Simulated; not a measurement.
**Geometry relaxation, with input and output: CH₃NS₂**

CH₃NS₂, computed with RKS PBE-D4/def2-SVP.

Figures and captions count atoms from 1; the log counts them from 0 in places.

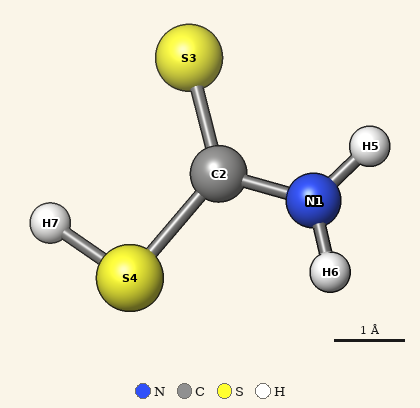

**Figure 1.** The input geometry (ball-and-stick view, seen at a tilt; atoms are numbered from 1 in the order of the input).

Input:
```yaml
crystal:
  periodic: [false, false, false]
  atoms:
    - {symbol: N, position_ang: [-0.925813, 0.611647, 0.634818]}
    - {symbol: C, position_ang: [0.217115, -0.222511, 0.132298]}
    - {symbol: S, position_ang: [1.197300, -1.357405, 1.192568]}
    - {symbol: S, position_ang: [0.537316, 0.047409, -1.798640]}
    - {symbol: H, position_ang: [-1.196818, 0.536197, 1.725163]}
    - {symbol: H, position_ang: [-1.513904, 1.301488, -0.033342]}
    - {symbol: H, position_ang: [1.684802, -0.916825, -1.852864]}
basis:
  gaussian: {orbitals: def2-SVP}
hamiltonian: {xc: pbe, dispersion: d4}
relax: {f_tol: 0.03, max_steps: 250}
```

Hardware: 2 threads of AMD EPYC, 23 GiB of memory available, shared host.

Run as:
```bash
dft run in.yaml --threads 2 --pin off --events-out ev --progress --plain --max-ram 4352MiB
```

Output:
```
Functional definition: PBE
  name "PBE"
  cite "Perdew, Burke & Ernzerhof, Phys. Rev. Lett. 77, 3865 (1996) doi:10.1103/PhysRevLett.77.3865"
  parent pbe
  parameter kappa = 0.804
  parameter beta = 0.06672455060314922
  exchange = pbe_x(kappa = kappa, mu = beta*pi^2/3)
  correlation = pbe_c(beta = beta)
914 factors; their error is unknown
mean field evaluation 1: about -24219.3010 eV, gradient 4.6e1 eV
mean field evaluation 2: about -24191.4856 eV, gradient 1.0e2 eV
mean field evaluation 4: about -24223.0832 eV, gradient 1.6e1 eV
mean field evaluation 8: about -24223.9471 eV, gradient 2.1e-1 eV
mean field evaluation 16: about -24223.8851 eV, gradient 2.3e-3 eV
mean field -24223.88505470 eV, -890.2113562214 hartree, gradient 4.4e-5 eV, S^2 0.000000; 0 other end points of the search recorded, 0 dependent functions left out
the calculation of the forces begins
reference -24223.88508246 eV, -890.2113572412 hartree; 24, 24 occupied and 55, 55 virtual orbitals, 914 factors
relax step   1: F+E_penalty+E_count = -24224.04888043 eV  Δ(F+E_penalty+E_count) = +0.000e0 eV  max|allowed force component| = 3.236e0 eV/Å  Δτ_max = 0.0000 Å  (30 SCF iters, accepted)
these checks for a lower state are left out or cut short: starts, cluster_reference, orbital_swaps, neighbouring_geometries, increment
914 factors; their error is unknown
mean field -24225.46349360 eV, -890.2693627807 hartree, gradient 1.5e-5 eV, S^2 0.000000; 0 other end points of the search recorded, 0 dependent functions left out
the calculation of the forces begins
reference -24225.46352012 eV, -890.2693637555 hartree; 24, 24 occupied and 55, 55 virtual orbitals, 914 factors
relax step   2: F+E_penalty+E_count = -24225.63605199 eV  Δ(F+E_penalty+E_count) = -1.587e0 eV  max|allowed force component| = 1.372e0 eV/Å  Δτ_max = 0.1967 Å  (30 SCF iters, accepted)
these checks for a lower state are left out or cut short: starts, cluster_reference, orbital_swaps, neighbouring_geometries, increment
914 factors; their error is unknown
mean field evaluation 32: about -24225.6539 eV, gradient 1.1e-3 eV
mean field -24225.65394269 eV, -890.2763616557 hartree, gradient 2.6e-5 eV, S^2 0.000000; 0 other end points of the search recorded, 0 dependent functions left out
the calculation of the forces begins
reference -24225.65396869 eV, -890.2763626113 hartree; 24, 24 occupied and 55, 55 virtual orbitals, 914 factors
relax step   3: F+E_penalty+E_count = -24225.83186865 eV  Δ(F+E_penalty+E_count) = -1.958e-1 eV  max|allowed force component| = 7.083e-1 eV/Å  Δτ_max = 0.1118 Å  (31 SCF iters, accepted)
these checks for a lower state are left out or cut short: starts, cluster_reference, orbital_swaps, neighbouring_geometries, increment
914 factors; their error is unknown
mean field -24225.68823328 eV, -890.2776218116 hartree, gradient 1.7e-5 eV, S^2 0.000000; 0 other end points of the search recorded, 0 dependent functions left out
the calculation of the forces begins
reference -24225.68825933 eV, -890.2776227692 hartree; 24, 24 occupied and 55, 55 virtual orbitals, 914 factors
relax step   4: F+E_penalty+E_count = -24225.86496205 eV  Δ(F+E_penalty+E_count) = -3.309e-2 eV  max|allowed force component| = 3.175e-2 eV/Å  Δτ_max = 0.0340 Å  (32 SCF iters, accepted)
these checks for a lower state are left out or cut short: starts, cluster_reference, orbital_swaps, neighbouring_geometries, increment
914 factors; their error is unknown
mean field -24225.68833952 eV, -890.2776257159 hartree, gradient 2.5e-5 eV, S^2 0.000000; 0 other end points of the search recorded, 0 dependent functions left out
the calculation of the forces begins
reference -24225.68836559 eV, -890.2776266739 hartree; 24, 24 occupied and 55, 55 virtual orbitals, 914 factors
relax step   5: F+E_penalty+E_count = -24225.86506157 eV  Δ(F+E_penalty+E_count) = -9.951e-5 eV  max|allowed force component| = 2.074e-2 eV/Å  Δτ_max = 0.0038 Å  (24 SCF iters, accepted)
914 factors; their error is unknown
mean field evaluation 64: about -24225.6883 eV, gradient 1.5e-4 eV
```

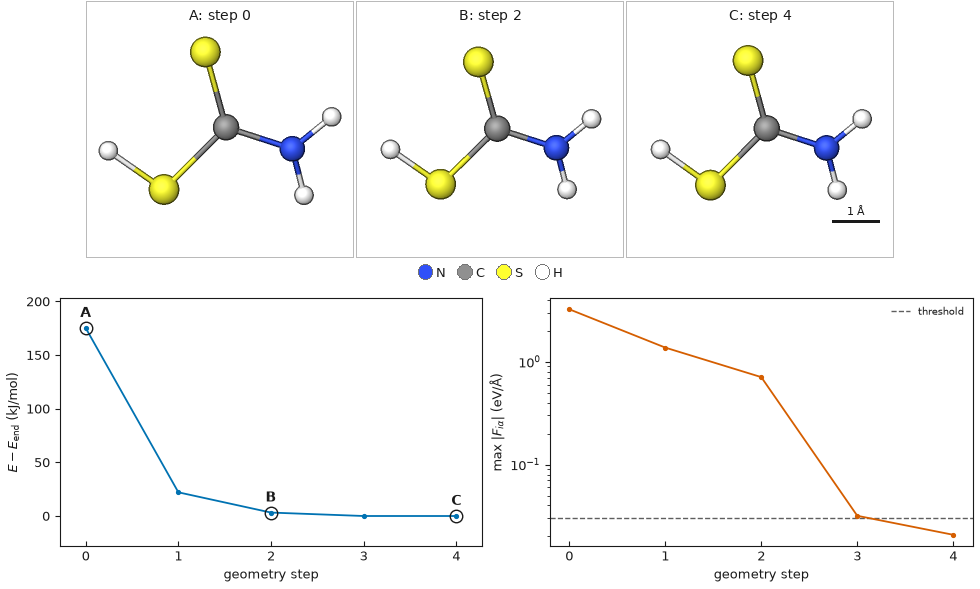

**Figure 2.** Frames of the relaxation (ball-and-stick view, seen at a tilt) above the curves, on which the letters mark them (the first geometry is step 0 here and step 1 in the log).

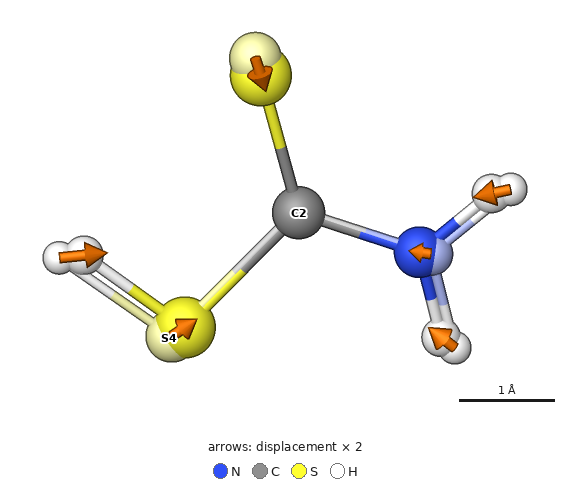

**Figure 3.** Start (faint) and end (solid) with the displacements as orange arrows, magnified 2 times (ball-and-stick view, seen at a tilt). The two geometries are laid on each other by the best rigid fit. The atom that moves furthest after the best rigid fit is H7 (0.26 Å). Largest moves by element: H 0.26 Å, S 0.21 Å, N 0.12 Å, C 0.03 Å. Distances before and after: C2–S3 1.837 → 1.656 Å, C2–S4 1.976 → 1.798 Å, N1–C2 1.502 → 1.357 Å, S4–H7 1.500 → 1.358 Å. After 4 geometry steps the energy has fallen by 175.2 kJ/mol. Largest force component: 3.2 eV/Å at the start, 0.021 eV/Å at the end. (Atoms are counted from 1 in the order of the input.)

```
mean field -24225.68833952 eV, -890.2776257159 hartree, gradient 2.5e-5 eV, S^2 0.000000; 1 other end points of the search recorded, 0 dependent functions left out
the calculation of the forces begins
reference -24225.68836559 eV, -890.2776266739 hartree; 24, 24 occupied and 55, 55 virtual orbitals, 914 factors
Total energy: -24225.86508763 eV, -890.2841210894 hartree
Atom 0 at    -0.835935     0.552358     0.573081 Å, force     0.005253    -0.004211     0.009458 eV/Å
Atom 1 at     0.197460    -0.202082     0.122337 Å, force     0.010550    -0.012936    -0.020742 eV/Å
Atom 2 at     1.081471    -1.226203     1.077284 Å, force    -0.006017     0.006971     0.005105 eV/Å
Atom 3 at     0.484502     0.046383    -1.635318 Å, force    -0.004532     0.003727     0.009526 eV/Å
Atom 4 at    -1.079253     0.481447     1.561469 Å, force    -0.003674     0.004212    -0.002333 eV/Å
Atom 5 at    -1.370052     1.178176    -0.031293 Å, force    -0.001512     0.001634    -0.000189 eV/Å
Atom 6 at     1.521806    -0.830079    -1.667559 Å, force    -0.000068     0.000604    -0.000825 eV/Å
Dipole moment:    -0.455928     0.430126    -0.146460 e Å
```

Trajectory as extended XYZ (Å, eV, eV/Å), 5 frames, from step=1 to step=5:
```
7
Properties=species:S:1:pos:R:3:forces:R:3 step=1 energy=-24224.04888
N    -0.9258    0.6116    0.6348    1.3016  -0.9644  -0.5217
C     0.2171   -0.2225    0.1323   -0.8201   0.1854   1.8287
S     1.1973   -1.3574    1.1926   -2.5121   2.8799  -2.6153
S     0.5373    0.0474   -1.7986    1.2389  -1.7222   2.3626
H    -1.1968    0.5362    1.7252    0.9200   0.1252  -3.2362
H    -1.5139    1.3015   -0.0333    1.7781  -2.0463   1.8800
H     1.6848   -0.9168   -1.8529   -1.9064   1.5424   0.3019
7
Properties=species:S:1:pos:R:3:forces:R:3 step=2 energy=-24225.63605
N    -0.8590    0.5679    0.5877    0.6620  -0.5063  -0.2100
C     0.2061   -0.2114    0.1261   -0.2737   0.0268   0.7362
S     1.1147   -1.2700    1.1326   -1.1571   1.3717  -1.3658
S     0.4936    0.0571   -1.7004    0.5419  -0.8285   1.3006
H    -1.1081    0.4943    1.6048    0.2979   0.0642  -1.1320
H    -1.4080    1.2116   -0.0349    0.6352  -0.7280   0.6611
H     1.5607   -0.8494   -1.7159   -0.7062   0.6001   0.0099
7
Properties=species:S:1:pos:R:3:forces:R:3 step=3 energy=-24225.83187
N    -0.8319    0.5487    0.5734   -0.4324   0.3475   0.0783
C     0.1874   -0.1948    0.1245    0.2801  -0.0880  -0.5421
S     1.0640   -1.2054    1.0567    0.5653  -0.6813   0.7083
S     0.4904    0.0362   -1.6165   -0.2379   0.3370  -0.4747
H    -1.0704    0.4763    1.5546   -0.0989  -0.0117   0.3416
H    -1.3632    1.1703   -0.0241   -0.2087   0.2348  -0.2010
H     1.5238   -0.8313   -1.6686    0.1326  -0.1383   0.0896
7
Properties=species:S:1:pos:R:3:forces:R:3 step=4 energy=-24225.86496
N    -0.8363    0.5527    0.5729    0.0028  -0.0078   0.0162
C     0.1965   -0.2023    0.1219    0.0301  -0.0138  -0.0318
S     1.0832   -1.2269    1.0748   -0.0275   0.0219   0.0022
S     0.4845    0.0467   -1.6359   -0.0029  -0.0039   0.0199
H    -1.0786    0.4815    1.5615   -0.0075   0.0076  -0.0048
H    -1.3708    1.1788   -0.0314    0.0059  -0.0075   0.0086
H     1.5215   -0.8305   -1.6638   -0.0008   0.0035  -0.0104
7
Properties=species:S:1:pos:R:3:forces:R:3 step=5 energy=-24225.86506
N    -0.8359    0.5524    0.5731    0.0053  -0.0042   0.0095
C     0.1975   -0.2021    0.1223    0.0106  -0.0129  -0.0207
S     1.0815   -1.2262    1.0773   -0.0060   0.0070   0.0051
S     0.4845    0.0464   -1.6353   -0.0045   0.0037   0.0095
H    -1.0793    0.4814    1.5615   -0.0037   0.0042  -0.0023
H    -1.3701    1.1782   -0.0313   -0.0015   0.0016  -0.0002
H     1.5218   -0.8301   -1.6676   -0.0001   0.0006  -0.0008
```

Results in brief:

| quantity | value |
| --- | --- |
| outcome | converged |
| total energy | −24225.8651 eV |
| mean-field energy | −24225.6884 eV |
| dispersion energy | −0.1767 eV |
| SCF solution under orbital rotations | stable |
| largest force (length of the vector) at the end | 0.027 eV/Å |
| dipole moment | 3.09 D |
| wall time | 5.5 s (CPU time 9.9 s) |
| peak memory | 0.13 GiB |
